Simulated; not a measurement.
**Single-point calculation of CH$_{8}$ClNSi$_{2}$**

The run: single-point calculation of CH$_{8}$ClNSi$_{2}$, multiplicity 7. Method and program: UKS SVWN5/cc-pVTZ.

Some settings of this run were made unusual or wrong on purpose. The geometry was changed on purpose from one at this level: PBE0-D4/def2-TZVP.

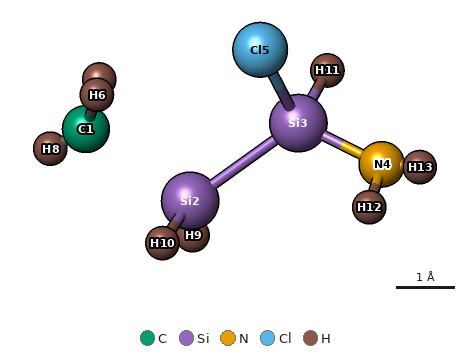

**Figure 1.** The structure (ball-and-stick view, seen at a tilt; atoms are numbered from 1 in the order of the input). Sticks are drawn by distance; a stretched bond gets none, so the picture shows separate pieces. Bond lengths as drawn: Cl–Si 2.22 Å, C–H 0.75 to 1.17 Å, H–N 0.73 to 1.21 Å, H–Si 1.22 to 1.49 Å, N–Si 1.64 Å and Si–Si 2.35 Å.

The input:
```yaml
crystal:
  periodic: [false, false, false]
  atoms:
    - {symbol: C, position_ang: [-0.674603, -1.113983, 2.091071]}
    - {symbol: Si, position_ang: [0.779677, -0.858502, 0.472180]}
    - {symbol: Si, position_ang: [-0.189099, 0.478197, -1.202197]}
    - {symbol: N, position_ang: [0.762511, 1.109967, -2.372332]}
    - {symbol: Cl, position_ang: [-1.265045, 2.063369, -0.080788]}
    - {symbol: H, position_ang: [-1.081132, -0.055730, 2.210012]}
    - {symbol: H, position_ang: [-1.595211, -1.574353, 1.531187]}
    - {symbol: H, position_ang: [-0.474345, -1.639388, 2.592218]}
    - {symbol: H, position_ang: [1.204927, -1.934633, 0.101099]}
    - {symbol: H, position_ang: [1.599351, -0.107347, 1.390052]}
    - {symbol: H, position_ang: [-1.169342, -0.156413, -2.126830]}
    - {symbol: H, position_ang: [1.597896, 1.754787, -1.775611]}
    - {symbol: H, position_ang: [0.950611, 1.603779, -2.869520]}
basis:
  gaussian: {orbitals: cc-pVTZ}
magnetization: {spin_polarized: true, initial_magnetization: 6}
hamiltonian: {xc: {name: SVWN5}}
```

Launched with:
```bash
dft run in.yaml --threads 4 --pin off --events-out ev --progress --plain --max-ram 10444MiB
```

Output:
```
Functional definition: SVWN5
  name "SVWN5"
  cite "Dirac, Proc. Camb. Phil. Soc. 26, 376 (1930) doi:10.1017/S0305004100016108"
  cite "Slater, Phys. Rev. 81, 385 (1951) doi:10.1103/PhysRev.81.385"
  cite "Vosko, Wilk & Nusair, Can. J. Phys. 58, 1200 (1980) doi:10.1139/p80-159"
  exchange = slater_x
  correlation = vwn5_c
1642 factors; their error is unknown
mean field evaluation 1: about -30732.6668 eV, gradient 9.6e1 eV
mean field evaluation 2: about -29799.7948 eV, gradient 3.8e2 eV
mean field evaluation 4: about -30752.3463 eV, gradient 6.0e1 eV
mean field evaluation 8: about -30785.6187 eV, gradient 6.7e0 eV
mean field evaluation 16: about -30785.9961 eV, gradient 1.2e-1 eV
mean field evaluation 32: about -30785.9335 eV, gradient 2.0e-4 eV
mean field evaluation 64: about -30785.1072 eV, gradient 8.7e0 eV
mean field evaluation 96: about -30785.4347 eV, gradient 1.9e0 eV
mean field -30785.93346681 eV, -1131.3621874499 hartree, gradient 1.0e-5 eV, S^2 12.005311; 8 other end points of the search recorded, 0 dependent functions left out
reference -30785.93351242 eV, -1131.3621891261 hartree; 36, 30 occupied and 238, 244 virtual orbitals, 1642 factors
Total energy: -30785.93351242 eV, -1131.3621891261 hartree
```

Outcome:

| quantity | value |
| --- | --- |
| outcome | converged |
| total energy | −30785.9335 eV |
| ⟨S²⟩ | 12.005 |
| SCF solution under orbital rotations | stable |
| hardware | 4 threads of AMD EPYC, 23 GiB of memory available, shared host |
| wall time | 11 s (CPU time 36 s) |
| peak memory | 0.7 GiB |

Diagnosis:

A setting was made wrong on purpose: spin. The run converged all the same; its numbers are those of the faulty input and shouldn't be used.
